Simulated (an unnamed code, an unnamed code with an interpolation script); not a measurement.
**Settings in Wannier-interpolated G0W0: In2S3 (R-3c)**

Wanted: errors and cost of interpolated bands of In2S3 (R-3c) under coarser or faulty settings.

Program: the unnamed code. Level of theory: maximally localised Wannier functions, LDA, plane waves, PAW. Results are calculated unless marked as measured.

## (1) The starting structure

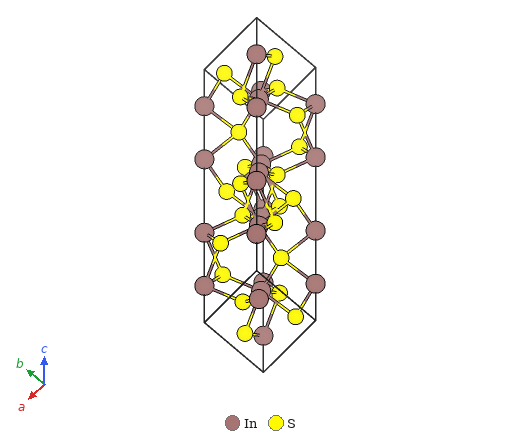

The cell as given, from a free direction (indium brown, sulfur yellow). This picture shows the conventional cell, with its axes. Some periodic images of atoms are drawn too.

Structure file:

```cif
data_structure
_symmetry_space_group_name_H-M 'P 1'
_symmetry_Int_Tables_number 1
_cell_length_a 6.9749
_cell_length_b 6.9749
_cell_length_c 6.9749
_cell_angle_alpha 56.111
_cell_angle_beta 56.111
_cell_angle_gamma 56.111
_cell_volume 218.33
loop_
_atom_site_label
_atom_site_type_symbol
_atom_site_fract_x
_atom_site_fract_y
_atom_site_fract_z
_atom_site_occupancy
In1 In 0.35500 0.35500 0.35500 1
In2 In 0.14500 0.14500 0.14500 1
In3 In 0.64500 0.64500 0.64500 1
In4 In 0.85500 0.85500 0.85500 1
S5 S 0.56000 0.94000 0.25000 1
S6 S 0.25000 0.56000 0.94000 1
S7 S 0.94000 0.25000 0.56000 1
S8 S 0.44000 0.06000 0.75000 1
S9 S 0.75000 0.44000 0.06000 1
S10 S 0.06000 0.75000 0.44000 1
```

The cell and positions come from the Crystallography Open Database and are kept as given unless a step says otherwise. The default PAW set here is soft_2. Its files were made with PBE.

## (2) Wannier model on 8×8×8

Localised functions give a small Hamiltonian that interpolates between mesh points at no cost.

Contents of input.yaml:

```yaml
crystal:
  lattice:
    - [3.2805, 1.8939975581, 5.8566666667]
    - [-3.2805, 1.8939975581, 5.8566666667]
    - [0.0, -3.7879951162, 5.8566666667]
  atoms:
    - { symbol: In, position: [0.355, 0.355, 0.355] }
    - { symbol: In, position: [0.145, 0.145, 0.145] }
    - { symbol: In, position: [0.645, 0.645, 0.645] }
    - { symbol: In, position: [0.855, 0.855, 0.855] }
    - { symbol: S, position: [0.56, 0.94, 0.25] }
    - { symbol: S, position: [0.25, 0.56, 0.94] }
    - { symbol: S, position: [0.94, 0.25, 0.56] }
    - { symbol: S, position: [0.44, 0.06, 0.75] }
    - { symbol: S, position: [0.75, 0.44, 0.06] }
    - { symbol: S, position: [0.06, 0.75, 0.44] }
kpoints:
  mp_grid: { grid: [4, 4, 4] }
hamiltonian:
  xc: lda
scf:
  occupations: { method: fixed }
  n_extra_bands: 116
output:
  wannier:
    kmesh: [8, 8, 8]
    projections:
      - { species: In, l: s, shell: 5 }
      - { species: In, l: p, shell: 5 }
      - { species: S, l: p, shell: 3 }
    minimise: true
    write_hr: true
    seedname: w
    conv_tol: 1.0e-06
    max_iter: 20000
    stability_check: false
    disentanglement:
      window: [0.02, 16.65]
      frozen_window: [0.02, 10.16]
      conv_tol: 1.0e-08
```

Launch:

```bash
$ dft run input.yaml --threads 16 --pin off --max-ram 64512MiB --backend cuda --events-out ev --progress --plain --runs-dir out --devices 1 --max-vram 78GiB
```

Numbers of over 12 decimals in the logs are rounded to 6 here.

What it wrote:

```text
scf.n_extra_bands = 116 over 44 filled bands (N_el = 88.0): the run solves 160 bands
GPUs: using 1 of 1 available (devices: 1).
Engine: dft, aarch64-unknown-linux-gnu
Pseudopotentials: kind: paw
Pseudopotential: In, paw, valence charge 13, recommended cutoff 420 eV (normal), In.paw
Pseudopotential: S, paw, valence charge 6, recommended cutoff 420 eV (normal), S.paw
Functional definition: SPW92
  exchange = slater_x
  correlation = pw_c
[...]
Crystal: 10 atoms, lattice volume = 218.334 Å³
Basis set: ecut = 420 eV, 4243 PW (Γ)
Bands: 160, of which v1, the nominal top of the filled ones, is band 44 counted from 1 (43 counted from 0)
Symmetry: 12 space group operations
Space group: R-3c (ITA 167), of the structure as read, at distance tolerance 6.0e-5 Å
k-points: 13 of 64
Non-local potential: In, projectors of the file, l = 0: 2, l = 1: 2, l = 2: 2, l = 3: 2
Non-local potential: S, projectors of the file, l = 0: 2, l = 1: 2, l = 2: 2
PAW form: soft (Blöchl's): semilocal exchange-correlation on the pseudo side does not see the compensation charge
PAW frozen core: In, regenerated for the run's functional, and the local potential with it (the file was generated under x = pbe(κ = 0.804, μ = 0.219515), c = pbe(β = 0.066725))
PAW frozen core: S, regenerated for the run's functional, and the local potential with it (the file was generated under x = pbe(κ = 0.804, μ = 0.219515), c = pbe(β = 0.066725))
PAW one-centre angular grid: In, 590 points (default); XC on 64 Gauss nodes
PAW one-centre angular grid: S, 110 points (default); XC on 64 Gauss nodes
Initial density: superposition of atomic densities (neutral atoms: chi_scale 0, normalization atom), corrected by the library's trained network
Initial wavefunctions: pseudopotential atomic-orbital guess
[...]
Functional: x = slater, c = lda
SCF iter   1: F=—  HF=-27051.438068 eV  |F-HF|=—  |Δ(HF+E_count)|=         —  Δρ=8.28e-3  dr2=1.32e-1  ethr=1.77e-3  ⟨swp⟩=4.8  Hψ=7198  notcnv=0  defer=1476
preconditioner: auto → Resta (q_TF=auto, 2.345 Å⁻¹)  ε∞=1.7  [insulator: Δε(μ)=0.241 eV  Ē_g=27.676 eV  n_scr=58 (ndim 8)  ℏωp=23.6 eV  f_vac=0.014  ε∞_Penn≈1.7]
SCF iter   2: F=—  HF=-27051.389116 eV  |F-HF|=—  |Δ(HF+E_count)|=   4.90e-2  Δρ=3.39e-3  dr2=1.61e-2  ethr=1.50e-4  ⟨swp⟩=2.0  Hψ=2418  notcnv=0  defer=1482
SCF iter   3: F=—  HF=-27051.384103 eV  |F-HF|=—  |Δ(HF+E_count)|=   5.01e-3  Δρ=6.20e-4  dr2=5.47e-4  ethr=1.83e-5  ⟨swp⟩=2.3  Hψ=1201  notcnv=0  defer=1482
SCF iter   4: F=—  HF=-27051.384056 eV  |F-HF|=—  |Δ(HF+E_count)|=   4.73e-5  Δρ=1.54e-4  dr2=4.47e-5  ethr=6.21e-7  ⟨swp⟩=2.5  Hψ=1222  notcnv=0  defer=1467
SCF iter   5: F=—  HF=-27051.383925 eV  |F-HF|=—  |Δ(HF+E_count)|=   1.31e-4  Δρ=2.63e-5  dr2=1.90e-6  ethr=5.08e-8  ⟨swp⟩=2.0  Hψ=1209  notcnv=0  defer=1442
SCF iter   6: F=—  HF=-27051.383925 eV  |F-HF|=—  |Δ(HF+E_count)|=   3.16e-8  Δρ=7.93e-6  dr2=1.17e-7  ethr=2.16e-9  ⟨swp⟩=2.0  Hψ=921  notcnv=0  defer=1442
SCF iter   7: F=-27051.383925 eV  HF=-27051.383925 eV  |F-HF|=9.90e-10  |Δ(HF+E_count)|=   1.81e-8  Δρ=8.94e-7  dr2=2.34e-9  ethr=1.14e-10  ⟨swp⟩=13.0  Hψ=16846  notcnv=0
SCF 1 converged in 7 iterations: F = -27051.383925 eV  dr2 = 2.34e-9
[...]
NSCF: frozen V_eff on 13 k-points
[...]
concurrent solve slots: 14 of 16 are kept, ahead of what memory takes: no pass of the eigensolver takes more rounds on 14
[...]
NSCF: frozen V_eff on 68 k-points
the Wannier pass solved 68 of the 512 points of its mesh, and has the states at the others by symmetry: states obtained by the crystal's operations at points that were solved too leave a residual of 4.18e-13 eV (read by the count's bands and the next), within 8.33e-6 eV
SCF converged after 7 iterations
[...]
Wannier search: line search 1 of at most 20000: gauge-dependent spread (as the search counts it) 25.7535539 Å², largest recent change 2.2e0 Å² against conv_tol 1.0e-6 Å², 0 stops escaped
Wannier search: line search 100 of at most 20000: gauge-dependent spread (as the search counts it) 12.6977664 Å², largest recent change 2.4e-2 Å² against conv_tol 1.0e-6 Å², 0 stops escaped
Wannier search: line search 200 of at most 20000: gauge-dependent spread (as the search counts it) 12.2227790 Å², largest recent change 5.6e-4 Å² against conv_tol 1.0e-6 Å², 0 stops escaped
Wannier search: line search 300 of at most 20000: gauge-dependent spread (as the search counts it) 12.2086775 Å², largest recent change 2.6e-5 Å² against conv_tol 1.0e-6 Å², 0 stops escaped
Wannier search: line search 400 of at most 20000: gauge-dependent spread (as the search counts it) 12.2078253 Å², largest recent change 3.5e-6 Å² against conv_tol 1.0e-6 Å², 0 stops escaped
Wannier search: line search 500 of at most 20000: gauge-dependent spread (as the search counts it) 12.2075422 Å², largest recent change 2.9e-6 Å² against conv_tol 1.0e-6 Å², 0 stops escaped
Wannier search: line search 600 of at most 20000: gauge-dependent spread (as the search counts it) 12.2072959 Å², largest recent change 2.6e-6 Å² against conv_tol 1.0e-6 Å², 0 stops escaped
Wannier search: line search 700 of at most 20000: gauge-dependent spread (as the search counts it) 12.2070649 Å², largest recent change 2.4e-6 Å² against conv_tol 1.0e-6 Å², 0 stops escaped
[...]
Wannier search: line search 1700 of at most 20000: gauge-dependent spread (as the search counts it) 12.2053564 Å², largest recent change 1.5e-6 Å² against conv_tol 1.0e-6 Å², 0 stops escaped
Wannier search: line search 1800 of at most 20000: gauge-dependent spread (as the search counts it) 12.2052344 Å², largest recent change 1.3e-6 Å² against conv_tol 1.0e-6 Å², 0 stops escaped
Wannier search: line search 1900 of at most 20000: gauge-dependent spread (as the search counts it) 12.2051190 Å², largest recent change 1.2e-6 Å² against conv_tol 1.0e-6 Å², 0 stops escaped
Wannier search: line search 2000 of at most 20000: gauge-dependent spread (as the search counts it) 12.2050086 Å², largest recent change 1.3e-6 Å² against conv_tol 1.0e-6 Å², 0 stops escaped
```

It took 31 s on 1 × NVIDIA GB200 (shared by 2 runs) with 16 threads of Arm Neoverse V2, shared host; peak memory 2.7 GiB.

In the SCF lines HF is the Harris–Foulkes energy and dr2 the Hartree energy of the density residual, in eV; the loop may stop once dr2 is under the threshold and the program's other checks hold. Hψ counts applications of the Hamiltonian.

Numbers from this step:

```yaml
gauge_invariant_spread: 101.8 Å²
diagonal_spread: 0.1064 Å²
off_diagonal_spread: 12.10 Å²
total_spread: 114.1 Å²
least_projectability: 0.2291
localisation_steps: 2006
disentanglement_steps: 469
r_m_s_interpolation_error: 2.96e-4 eV
r_m_s_error_near_the_gap: 3.20e-4 eV
```

Near the gap the model misses directly solved bands by 0.3 meV r.m.s. and by 2 meV at most in the window tested. This tests the starting bands, not the corrections carried with them.

## (3) Wannier model on 4×4×4

input.yaml, as its differences from that of step 2:

```diff
@@ -25,3 +25,3 @@
   wannier:
-    kmesh: [8, 8, 8]
+    kmesh: [4, 4, 4]
     projections:
```

What it wrote:

```text
[...]
GPUs: using 1 of 1 available (devices: 1).
[...]
Crystal: 10 atoms, lattice volume = 218.334 Å³
Basis set: ecut = 420 eV, 4243 PW (Γ)
Bands: 160, of which v1, the nominal top of the filled ones, is band 44 counted from 1 (43 counted from 0)
Symmetry: 12 space group operations
[...]
k-points: 13 of 64
[...]
SCF iter   1: F=—  HF=-27051.438068 eV  |F-HF|=—  |Δ(HF+E_count)|=         —  Δρ=8.28e-3  dr2=1.32e-1  ethr=1.77e-3  ⟨swp⟩=4.8  Hψ=7198  notcnv=0  defer=1476
[...]
SCF iter   7: F=-27051.383925 eV  HF=-27051.383925 eV  |F-HF|=9.90e-10  |Δ(HF+E_count)|=   1.81e-8  Δρ=8.94e-7  dr2=2.34e-9  ethr=1.14e-10  ⟨swp⟩=13.0  Hψ=16846  notcnv=0
SCF 1 converged in 7 iterations: F = -27051.383925 eV  dr2 = 2.34e-9
[...]
NSCF: frozen V_eff on 13 k-points
[...]
SCF converged after 7 iterations
Free energy (F): -27051.383925 eV
[...]
Internal energy: -27051.383925 eV  (E = F + TS)
[...]
k-point 12: bands = [... 40 lower, 6.5124, 6.5124, 6.5124, 6.5124, 8.7705, 8.7705, 10.2377, 10.2377, ... 15 higher]
[...]
WARN: <dir> 32 periodic images of 32 elements of H(R) lie 4.88e-4 to 1.95e-3 Å beyond their element's nearest image, near the 9.77e-4 Å window within which an element is shared among its images; whether they share it moves the interpolated H(k) by 1.4e-3 eV (Frobenius norm, root mean square over the Brillouin zone); at the model's own mesh points H(k) does not change
```

Run time: 17 s. Hardware: 1 × NVIDIA GB200 (shared by 2 runs) with 16 threads; peak memory 1.4 GiB.

This step gave:

```
gauge-invariant spread     : 87.99 Å²
diagonal spread            : 0.07909 Å²
off-diagonal spread        : 13.28 Å²
total spread               : 101.4 Å²
least projectability       : 0.2401
localisation steps         : 1110
disentanglement steps      : 137
r.m.s. interpolation error : 0.004146 eV
r.m.s. error near the gap  : 0.004165 eV
```

Near the gap the model misses directly solved bands by 4.2 meV r.m.s. and by 21 meV at most in the window tested. This tests the starting bands, not the corrections carried with them.

Frozen up to 3.30 eV; above it the model need not follow the bands. Electronic bands along the path, in eV, zero at the valence-band top; v1 is the highest filled band, c1 the lowest empty one:

```
     point     v4     v3     v2     v1    c1    c2    c3    c4
         Γ  -0.36  -0.36  -0.25  -0.25  0.30  2.14  3.02  4.85
         T  -0.34  -0.34  -0.34  -0.34  1.91  1.91  3.38  3.38
        H2  -0.61  -0.61  -0.38  -0.38  2.31  2.31  2.98  2.98
jump to H0  -0.61  -0.61  -0.38  -0.38  2.31  2.31  2.98  2.98
         L  -0.98  -0.98  -0.17  -0.17  2.14  2.14  3.02  3.02
         Γ  -0.36  -0.36  -0.25  -0.25  0.30  2.14  3.02  4.85
        S0  -0.63  -0.53  -0.49  -0.20  2.17  2.40  2.63  3.01
jump to S2  -0.63  -0.53  -0.49  -0.20  2.17  2.40  2.63  3.01
         F  -0.94  -0.66  -0.22  -0.19  2.48  2.77  2.80  3.30
         Γ  -0.36  -0.36  -0.25  -0.25  0.30  2.14  3.02  4.85
```

The same for Kohn-Sham, solved directly:

```
point     v4     v3     v2     v1    c1    c2    c3    c4
    Γ  -0.36  -0.36  -0.25  -0.25  0.30  2.14  3.02  4.78
    T  -0.34  -0.34  -0.34  -0.34  1.91  1.91  3.38  3.38
   H2  -0.61  -0.61  -0.38  -0.38  2.31  2.31  2.97  2.97
   H0  -0.61  -0.61  -0.38  -0.38  2.31  2.31  2.97  2.97
    L  -0.98  -0.98  -0.17  -0.17  2.14  2.14  3.02  3.02
    Γ  -0.36  -0.36  -0.25  -0.25  0.30  2.14  3.02  4.78
   S0  -0.63  -0.53  -0.49  -0.21  2.17  2.40  2.63  3.01
   S2  -0.63  -0.53  -0.49  -0.21  2.17  2.40  2.63  3.01
    F  -0.94  -0.66  -0.22  -0.19  2.48  2.77  2.80  3.30
    Γ  -0.36  -0.36  -0.25  -0.25  0.30  2.14  3.02  4.78
```

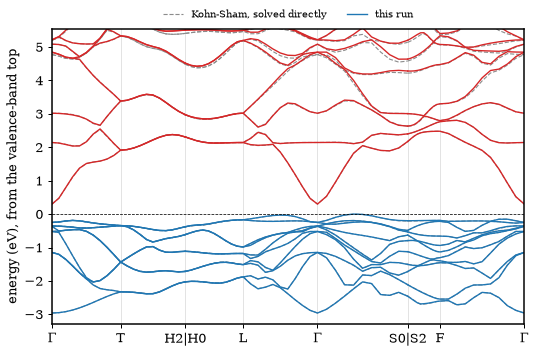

Electronic bands along the path; lines of filled and empty bands in two colours; dashed: Kohn-Sham, solved directly.

## (4) A faulty Wannier input

input.yaml, as its differences from that of step 3:

```diff
@@ -34,3 +34,3 @@
     conv_tol: 1.0e-06
-    max_iter: 20000
+    max_iter: 3
     stability_check: false
```

What it wrote:

```text
Error: invalid value for `output.wannier.max_iter`: must be ≥ 5; got 3
```

It took 0.1 s on 16 threads; peak memory 0.053 GiB.

The input was rejected at the start.

The program's message: “Error: invalid value for `output.wannier.max_iter`: must be ≥ 5; got 3”

The fault put into this input: too few iterations.

## (5) G0W0: 4×4×4 mesh, 1402 empty bands, screening to 200 eV

G0W0 replaces the xc potential by the self-energy, built once from these orbitals. Only a window of levels is corrected, while the sums run over the empty bands that the input names.

This step: G0W0 on LDA, plane waves, PAW.

input.yaml, the sections that differ from step 4:

```yaml
scf:
  occupations: { method: fixed }
gw:
  n_empty_bands: 1402
  ecut_chi: 200.0
  qp_bands: [v18, c4]
  screening: { model: contour_deformation }
# crystal, kpoints, hamiltonian: as in step 4
# output: removed
```

What it wrote:

```text
GPUs: using 1 of 1 available (devices: 1).
[...]
Crystal: 10 atoms, lattice volume = 218.334 Å³
Basis set: ecut = 420 eV, 4243 PW (Γ)
Bands: 54, of which v1, the nominal top of the filled ones, is band 44 counted from 1 (43 counted from 0)
Symmetry: 12 space group operations
[...]
k-points: 13 of 64
[...]
10    43      6.2964   -18.2031     2.0938   -15.6429  0.7031     5.7973     5.8300  root
[...]
12    45      8.7705   -10.6942    -3.9223   -14.8957  0.7437     9.0561     9.0498  root
    12    46      8.7705   -10.6942    -3.9223   -14.8957  0.7437     9.0561     9.0498  root
    12    47     10.2378    -9.6850    -4.4498   -14.4601  0.7460    10.5732    10.5631  root
    12    48     10.2378    -9.6850    -4.4498   -14.4601  0.7460    10.5732    10.5631  root
[key lines of the parts left out:]
SCF converged after 7 iterations
Free energy (F): -27051.383925 eV
Fermi energy:    6.827375 eV
```

Elapsed: 3.1 min, on 1 × NVIDIA GB200 (shared by 2 runs) with 16 threads; peak memory 4.9 GiB; 6.7 min of CPU time.

The G0W0 gap on the mesh is 1.094 eV.

(Continued in part 2 of 2.)

[Paths, hosts, dates, memory and timing lines, banners, echoed tables and standing remarks are left out of the program output.]

[Logs are printed without paths, hosts, clocks, repeated set-up lines and the standing remarks that a program may print on its own settings, such as how far it seeks lower states.]

[Runs of the session that timed out or met a known fault of the program may be left out.]

[Hosts, paths, dates, database ids (printed as entryN), source tags and the programs' standing remarks are cut or masked in the printed files.]
